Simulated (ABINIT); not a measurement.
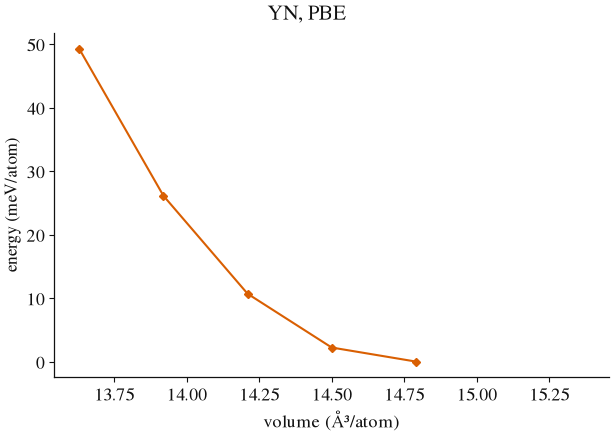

Plotted: energy against volume for YN, space group Fm-3m (No. 225).

Cell as given: a = 3.449 Å, b = 3.449 Å, c = 3.449 Å, α = 60.00°, β = 60.00°, γ = 60.00°; 2 atoms.

How it was computed, with ABINIT 10.8.3: plane-wave DFT, no spin polarisation; energies at scaled volumes of the given cell, shape and fractions fixed, counted from the fit's minimum, third-order Birch-Murnaghan fit. Level: PBE.

| setting | value |
| --- | --- |
| k mesh | 9×9×9 |
| occupations | Fermi–Dirac |
| smearing width | 0.05 eV |
| potentials | JTH PAW PBE v2.0 |
| wave cutoff | 707.5 eV |
| program settings | ecut fine grid 1306.15 eV |

The points at volume 15.08 Å³/atom and 15.37 Å³/atom are left out of the plot. What values does the calculation give there?

| volume (Å³/atom) | energy (meV/atom) |
| --- | --- |
| 15.08 | 3.35 |
| 15.37 | 11.69 |

Limits of the calculation: pressures at fixed basis lie under the slope of the energies.

Time and hardware: the PBE equation of state behind this (2 atoms in its input) took 1.9 min on one thread of Arm Neoverse V1. The command was `abinit run.abi > log 2>&1`. The host was shared with other jobs.
